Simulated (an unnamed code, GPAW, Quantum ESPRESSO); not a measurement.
# Bilayer ZnCl2: surface electronic structure, part 7 of 8

Aim: the bands that angle-resolved photoemission would see on bilayer ZnCl2, and the vacuum level.

unnamed code, Quantum ESPRESSO 7.5 and GPAW 26.7.0; DFT, LDA, plane-wave PAW, default files, scalar-relativistic (the session's first sound run).

So far. Step 4 (Bands by layer): The largest force component on a free atom is 0.076 eV/Å. The relaxation held a dispersion term that this run leaves out, so the two needn't agree; the term doesn't enter the levels.

## (9) GPAW, plane waves

This step: DFT, LDA, PAW datasets of GPAW, plane waves, scalar-relativistic (GPAW 26.7.0).

GPAW, with its own PAW datasets and plane waves, is a further check on the main run's cell.

run.py reads:

```python
import json
import numpy as np
from ase import Atoms
from ase.parallel import paropen
from gpaw import GPAW, PW, FermiDirac, Mixer, MixerDif, setup_paths

atoms = Atoms(['Cl', 'Zn', 'Cl', 'Cl', 'Zn', 'Cl'],
              cell=[[3.534808, 0.0, 0.0], [0.0, 3.504112, 0.0], [0.0, 0.0, 23.0025]],
              scaled_positions=[[0.0, 0.5, 0.667257], [-0.0, 0.0, 0.607311], [0.5, -0.0, 0.548536], [-0.0, 0.5, 0.451464], [0.5, 0.5, 0.392689], [0.5, -0.0, 0.332743]],
              pbc=(True, True, True))
params = dict(mode=PW(420),
              xc='LDA',
              kpts={'size': (8, 8, 1), 'gamma': True},
              occupations=FermiDirac(0.02),
              nbands=-9,
              maxiter=200,
              txt='gs.txt',
              mixer=Mixer(0.05, 8, 80))
atoms.calc = calc = GPAW(**params)
atoms.get_potential_energy()
ef = calc.get_fermi_level()
nk, ns = len(calc.get_ibz_k_points()), calc.get_number_of_spins()
out = dict(free=atoms.get_potential_energy(force_consistent=True), ef=ef, nel=calc.get_number_of_electrons(), cell=atoms.cell[:], frac=atoms.get_scaled_positions(wrap=False),
           eig=[[calc.get_eigenvalues(k, s) for k in range(nk)] for s in range(ns)], forces=atoms.get_forces(apply_constraint=False))
out['v'] = calc.get_electrostatic_potential().mean(axis=(0, 1))
out['site_potential'] = calc.get_atomic_electrostatic_potentials()
dos = calc.dos(shift_fermi_level=False)
e = ef + np.arange(-30, 12, 0.05)
out['e'], out['dos'] = e - ef, dos.raw_dos(e, width=0.12)
kpts = [[0.5, 0.5, 0.0], [0.475, 0.475, 0.0], [0.45, 0.45, 0.0], [0.425, 0.425, 0.0], ..., [0.5, 0.464286, 0.0]]  # list cut here
bands = calc.fixed_density(kpts=kpts, symmetry='off', txt='bands.txt', convergence={'bands': -2})
out['band_e'] = [[bands.get_eigenvalues(k, s) for k in range(len(kpts))] for s in range(ns)]
bands.write('bands.gpw', mode='all')
with paropen('out.json', 'w') as f:
    json.dump(out, f, default=lambda a: a.tolist())
```

On the command line:

```
$ OMP_NUM_THREADS=1 mpirun -n 4 gpaw python run.py > run.log
```

Output:

```text
__  _  _
 | _ |_)|_||  |
 |__||  | ||/\| - 26.7.0

units:  Angstrom and eV
cores:  4
OpenMP: True

Versions:

Paths:

Git-hashes:

OMP_NUM_THREADS: 1

Environment variables:
  GPAW_CPUPY:          False
  GPAW_DEBUG:          False
  GPAW_MPI_BACKEND:    cgpaw
  GPAW_MPI_OPTIONS:    None
  GPAW_NO_C_EXTENSION: False
  GPAW_NO_GPU_MPI:     False
  GPAW_TRACE:          False
  GPAW_USE_GPUS:       False

Input parameters:
  mode=PW(ecut=420.0),
  kpts=MonkhorstPack(size=(8, 8, 1), gamma=True),
  maxiter=200,
  mixer=Pulay(name='pulay', nmaxold=8, beta=0.05, weight=80, sigma=0.015, g_ss=None),
  nbands=-9,
  occupations=Occupations(name='fermi-dirac', width=0.02, fixmagmom=False),
  xc=XC(name='LDA')

Diagonalizing LCAO Hamiltonian
Converting LCAO to pw mode
   .--------.
  /|        |
 * |        |
 | |        |
 | |        |
 | |        |
 | |        |
 | |        |
 | |        |
 | |        |
 |Cl        |
 | |        |
 | |        |
 Zn|        |
 | |        |
 | | Cl     |
 |Cl        |
 | |        |
 | |   Zn   |
 | |        |
 | |        |
 | | Cl     |
 | |        |
 | |        |
 | |        |
 | |        |
 | |        |
 | |        |
 | .--------.
 |/        /
 *--------*

Atoms  # Å, Bohr magnetons
|   | symbol |        x |        y |         z |    initial magnetic moments |
|---|--------|----------|----------|-----------|-----------------------------|
| 0 |     Cl | 0.000000 | 1.752056 | 15.348579 | ( 0.0000,  0.0000,  0.0000) |
| 1 |     Zn | 0.000000 | 0.000000 | 13.969671 | ( 0.0000,  0.0000,  0.0000) |
| 2 |     Cl | 1.767404 | 0.000000 | 12.617699 | ( 0.0000,  0.0000,  0.0000) |
| 3 |     Cl | 0.000000 | 1.752056 | 10.384801 | ( 0.0000,  0.0000,  0.0000) |
| 4 |     Zn | 1.767404 | 1.752056 |  9.032829 | ( 0.0000,  0.0000,  0.0000) |
| 5 |     Cl | 1.767404 | 0.000000 |  7.653921 | ( 0.0000,  0.0000,  0.0000) |

Unit cell  # Å
| periodic |        x |        y |         z |   lengths |    angles |
|----------|----------|----------|-----------|-----------|-----------|
|      yes | 3.534808 | 0.000000 |  0.000000 |  3.534808 | 90.000000 |
|      yes | 0.000000 | 3.504112 |  0.000000 |  3.504112 | 90.000000 |
|      yes | 0.000000 | 0.000000 | 23.002500 | 23.002500 | 90.000000 |

Number of symmetries: 4
Symmetry operations  # r_c * U_cc + t_c -> r_c
|   | kind |            matrix            |
|---|------|------------------------------|
| 0 |  E   |  1, 0, 0,  0, 1, 0,  0, 0, 1 |
| 1 |  σ   |  1, 0, 0,  0,-1, 0,  0, 0, 1 |
| 2 |  σ   | -1, 0, 0,  0, 1, 0,  0, 0, 1 |
| 3 |  C2  | -1, 0, 0,  0,-1, 0,  0, 0, 1 |

BZ-sampling:
  Number of BZ points: 64
  Number of IBZ points: 25

  Monkhorst-Pack size: [8, 8, 1]
  Monkhorst-Pack shift: [0.0625, 0.0625, 0.0]

K-points  # in reciprocal-cell coordinates
|     |                                coordinates |     weight |
|-----|--------------------------------------------|------------|
|   0 | (  0.00000000,   0.00000000,   0.00000000) | 0.01562500 |
|   1 | (  0.00000000,   0.12500000,   0.00000000) | 0.03125000 |
|   2 | (  0.00000000,   0.25000000,   0.00000000) | 0.03125000 |
|   3 | (  0.00000000,   0.37500000,   0.00000000) | 0.03125000 |
|   4 | (  0.00000000,   0.50000000,   0.00000000) | 0.01562500 |
|   5 | (  0.12500000,   0.00000000,   0.00000000) | 0.03125000 |
|   6 | (  0.12500000,   0.12500000,   0.00000000) | 0.06250000 |
|   7 | (  0.12500000,   0.25000000,   0.00000000) | 0.06250000 |
|   8 | (  0.12500000,   0.37500000,   0.00000000) | 0.06250000 |
|   9 | (  0.12500000,   0.50000000,   0.00000000) | 0.03125000 |
| ... |                                            |            |
|  24 | (  0.50000000,   0.50000000,   0.00000000) | 0.01562500 |

Plane wave coefficients: 5624
Cutoff: 420.0 eV

Spin-components: 1 (collinear spins)
Bands:           35
Projectors:      32
Spin-degeneracy: 2
Datatype:        complex128

  Storage: CPU
  Wave functions: 77_966_000 bytes (19_491_500 per core)
  Projectors: 57_917_600 bytes (14_479_400 per core)

Parallelization:
  kpt:    4
  domain: 1
  band:   1

Density:
  Valence electrons: 52.0
  Components: 1
  Grid points: [ 18  18 112]
  Charge: 0.0  # |e|

Potential:
  Grid points: [ 18  18 112]

species:
  Cl:
    name:    Chlorine
    Z:       17.0
    valence: 7
    core:    10
    charge:  0.0  # [|e|]
    file:    Cl.LDA.gz
    compensation charges:
      type: gauss
      rc: 0.25  # [Å]
      lmax: 2
    cutoffs:
      filter: 1.40  # [Å]
      core: 1.49  # [Å]
    projectors
    | kind |    occ | energy [eV] | rcut [Å] |
    |------|--------|-------------|----------|
    |   3s |  2.000 |     -20.688 |    0.794 |
    |   3p |  5.000 |      -8.701 |    0.794 |
    |    s |        |       6.523 |    0.794 |
    |    p |        |      18.511 |    0.794 |
    |    d |        |       0.000 |    0.794 |

    Using partial waves for Cl as LCAO basis

  Zn:
    name:    Zinc
    Z:       30.0
    valence: 12
    core:    18
    charge:  0.0  # [|e|]
    file:    Zn.LDA.gz
    compensation charges:
      type: gauss
      rc: 0.37  # [Å]
      lmax: 2
    cutoffs:
      filter: 2.14  # [Å]
      core: 2.28  # [Å]
    projectors
    | kind |    occ | energy [eV] | rcut [Å] |
    |------|--------|-------------|----------|
    |   4s |  2.000 |      -6.218 |    1.286 |
    |   4p |  0.000 |      -1.230 |    1.270 |
    |   3d | 10.000 |     -10.426 |    1.180 |
    |    s |        |      20.994 |    1.286 |
    |    p |        |      25.981 |    1.270 |
    |    d |        |      16.786 |    1.180 |

    Using partial waves for Zn as LCAO basis

Reference energy: -147652.321941  # eV

eigensolver:
  PPCG
  Converge bands: occupied
  niter=2

density mixing:
  Pulay-Mixer
  Linear mixing parameters: 0.05
  Old densities: 8
  Fourier metric: weight=80, sigma=0.015

occupation numbers:
  Fermi-Dirac:
    width: 0.0200  # eV

poisson solver:
  ecut: 3360.0  # eV

xc functional:
  name: None

convergence criteria:
- Maximum [total energy] change in last 3 cyles: 0.0005 eV / valence electron
- Maximum integral of absolute [dens]ity change: 0.0001 electrons / valence electron
- Maximum integral of absolute [eigenst]ate change: 4e-08 eV^2 / valence electron
maximum number of iterations: 200

SCF iterations
|iter     |      energy | eigst |  dens |
|---------|-------------|-------|-------|
|iter:   1|  -20.151699 | +0.28 |       |
|iter:   2|  -20.043956 | -1.01 | -1.29 |
|iter:   3|  -19.496057 | -1.39 | -1.33 |
|iter:   4|  -19.449871 | -1.76 | -1.55 |
|iter:   5|  -19.392717 | -2.29 | -1.68 |
|iter:   6|  -19.393074 | -3.25 | -2.10 |
|iter:   7|  -19.389239c| -3.34 | -2.19 |
|iter:   8|  -19.389422c| -4.36 | -2.83 |
|iter:   9|  -19.388963c| -4.42 | -2.83 |
|iter:  10|  -19.388924c| -5.58 | -3.19 |
|iter:  11|  -19.388888c| -5.07 | -3.20 |
|iter:  12|  -19.388885c| -6.16 | -3.79 |
|iter:  13|  -19.388884c| -6.43 | -3.93 |
|iter:  14|  -19.388884c| -7.05 | -4.35c|
|iter:  15|  -19.388884c| -8.08c| -4.44c|

Converged in 15 steps
Energy contributions relative to reference atoms: (reference = -147652.321941)

Energy contributions:
  Kinetic:          36.908962
  Coulomb:         -31.405863
  Zero:             -0.102344
  External:          0.000000
  Xc:              -24.789639
  Entropy:          -0.000000
  Spinorbit:         0.000000
  ----------------------------
  Free energy:     -19.388884
  Extrapolated:    -19.388884

dipole moment: (-33.165338, -32.877332, 0.000054)  # |e|*Ang

Fermi level: -1.318
Eigenvalues  # (at kpt = [0.000, 0.000, 0.000])
| band index |      eig [eV] | occ [0-2] |
|------------|---------------|-----------|
|          0 |       -18.130 |     2.000 |
|        ... |               |           |
|         18 |        -4.911 |     2.000 |
|         19 |        -4.879 |     2.000 |
|         20 |        -4.750 |     2.000 |
|         21 |        -4.079 |     2.000 |
|         22 |        -3.925 |     2.000 |
|         23 |        -3.803 |     2.000 |
|         24 |        -3.599 |     2.000 |
|         25 |        -3.480 |     2.000 |
|         26 |         0.488 |     0.000 |
|         27 |         1.288 |     0.000 |
|         28 |         2.018 |     0.000 |
|         29 |         2.431 |     0.000 |
|         30 |         3.737 |     0.000 |
|         31 |         3.889 |     0.000 |
|         32 |         4.924 |     0.000 |
|         33 |         6.060 |     0.000 |
|         34 |         6.486 |     0.000 |

Gap: 3.968 eV
Transition (v -> c):
  (s=0, k=0, n=25, [0.00, 0.00, 0.00]) -> (s=0, k=0, n=26, [0.00, 0.00, 0.00])
No difference between direct/indirect transitions

Forces  # eV/Ang
|       x |       y |        z |
|---------|---------|----------|
| 0.00000 | 0.00000 |  0.03241 |  # Cl   0
| 0.00000 | 0.00000 |  0.06949 |  # Zn   1
| 0.00000 | 0.00000 |  0.06514 |  # Cl   2
| 0.00000 | 0.00000 | -0.06513 |  # Cl   3
| 0.00000 | 0.00000 | -0.06950 |  # Zn   4
| 0.00000 | 0.00000 | -0.03243 |  # Cl   5

  Init:     1.628  # ╸
  Forces:   0.159  #

Max RSS: 338.578  # MiB
```

Numbers from this step:

```
free energy                                                         : -19.39 eV
Fermi energy                                                        : -1.318 eV
gap on the k-mesh                                                   : 3.968 eV
ionisation potential, upper face                                    : 7.570 eV
upper vacuum level less the lowest empty level (Kohn–Sham affinity) : 3.601 eV
ionisation potential, lower face                                    : 7.570 eV
```

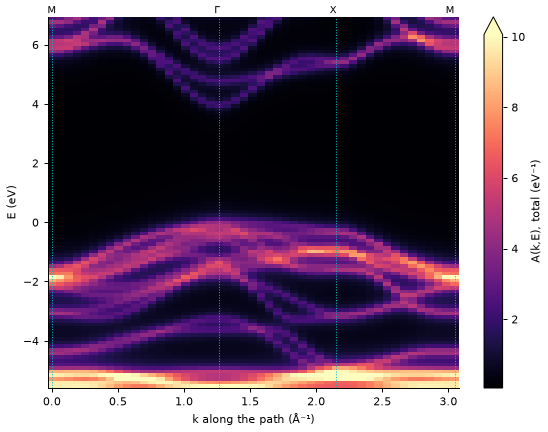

A(k,E), total over k along the path and E. Zero: valence-band maximum.

Peaks of A(k,E) at the labelled points: for each region the eleven nearest the zero at most, each over 6 % of that point's highest, and the highest may be left out; weight and spread sum the levels within three half widths or 0.3 eV, so near peaks share levels. Peaks of the spectral function, the first 40 of 72 rows:

```tsv
point	weight on	E (eV)	A (1/eV)	weight near the peak	rms spread of levels (eV)
M	total	-5.48	10.06	10	0.233
M	total	-5.12	10.17	8	0.183
M	total	-4.38	4.909	2	0
M	total	-3.06	4.679	2	0
M	total	-1.88	10.43	8	0.203
M	total	5.86	5.419	4	0.135
M	total	6.08	5.504	4	0.135
M	total	6.74	4.59	2	0
M	top	-5.48	3.856	3.635	0.223
M	top	-5.14	3.762	3.097	0.184
M	top	-4.38	1.764	0.72	0
M	top	-3.06	1.304	0.549	0
M	top	-1.88	3.427	2.44	0.19
M	top	5.86	1.755	1.359	0.134
M	top	6.1	1.966	1.359	0.134
M	top	6.74	1.613	0.703	0
M	middle	-5.12	2.646	1.807	0.177
M	middle	-4.38	1.382	0.56	0
M	middle	-3.06	2.071	0.901	0
M	middle	-2.14	3.084	2.335	0.139
M	middle	-1.88	3.579	3.121	0.219
M	middle	-1.62	2.455	2.048	0.143
M	middle	5.84	1.915	1.281	0.133
M	middle	6.08	1.584	1.281	0.133
M	middle	6.74	1.363	0.593	0
Γ	total	-5.1	5.634	5	0.205
Γ	total	-3.64	2.602	2	0.2
Γ	total	-3.26	2.594	2	0.2
Γ	total	-1.4	6.511	5	0.182
Γ	total	-0.4	5.38	5	0.216
Γ	total	-0.12	4.895	4	0.173
Γ	total	3.96	2.262	1	0
Γ	total	4.76	2.353	1	0
Γ	total	5.5	2.531	2	0.207
Γ	total	5.9	2.496	2	0.207
Γ	top	-5.08	2.567	2.246	0.21
Γ	top	-3.64	0.825	0.657	0.2
Γ	top	-3.26	0.891	0.657	0.2
Γ	top	-1.4	2.026	1.419	0.171
Γ	top	-0.34	1.692	1.411	0.196
```

The planar mean, electrostatic potential oscillates, so the rows of the table below give means over windows of 2 Å about each position, cut where the curve ends. Its maxima inside the range that stand out by 2 % of the span (Å: eV): 8.3: -0.221, 9.7: -0.502, 11.5: 5.91, 13.3: -0.502, 14.7: -0.221. Its minima: 7.7: -9.81, 9.0: -4.59, 10.4: -10.1, 12.6: -10.1, 14.0: -4.59, 15.3: -9.81.

From the valence-band maximum. The planar mean, electrostatic potential by z; means over each step:

```tsv
z (Å)	planar mean, electrostatic potential (eV)
0	7.57
2	7.57
4	7.57
6	6.98
8	-3.38
10	-3.74
12	-0.114
14	-2.15
16	0.812
18	7.55
20	7.57
22	7.57
```

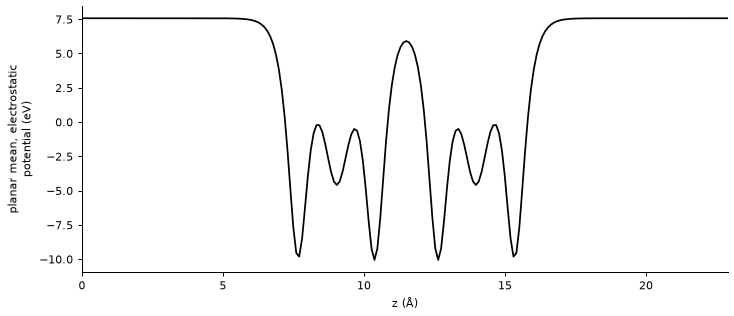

Planar mean, electrostatic potential against z.

The DOS has structure finer than the step of the table below, so its rows give means over 1 eV, whole bins alone (the curve runs from -15.9 to 7.91 eV). Peaks (eV: height): -13.7: 15.9, -5.7: 26.2, -5.2: 28.0, -1.4: 10.1, 6.1: 6.06, 7.3: 7.07.

Table of DOS by E, zero at the valence-band maximum; means over each step:

```tsv
E (eV)	DOS (states/eV/cell)
-15	0.234
-14	7.58
-13	0.187
-12	0
-11	0
-10	0
-9	0
-8	0
-7	0
-6	8.51
-5	12.4
-4	2.88
-3	3.50
-2	6.18
-1	8.21
0	2.33
1	0
2	0
3	0
4	0.142
5	1.31
6	3.39
7	3.99
```

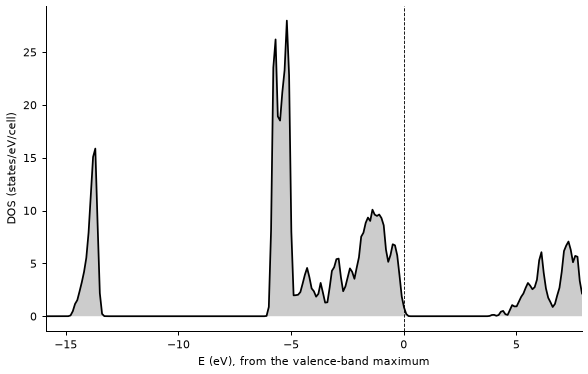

DOS against E.

Levels are drawn here with a half width of 0.15 eV, so heights of A(k,E) don't compare between steps with other widths.

[end of part 7 of 8]

[Logs are printed without paths, hosts, clocks, repeated set-up lines and the standing remarks that a program may print on its own settings, such as how far it seeks lower states.]

[Hosts, paths, dates, database ids (printed as entryN), source tags and the programs' standing remarks are cut or masked in the printed files.]

[Maps of the electrostatic potential energy from the unnamed code leave out the sawtooth potential of an applied field or a dipole correction, so their vacuum need not be flat; work functions include it.]
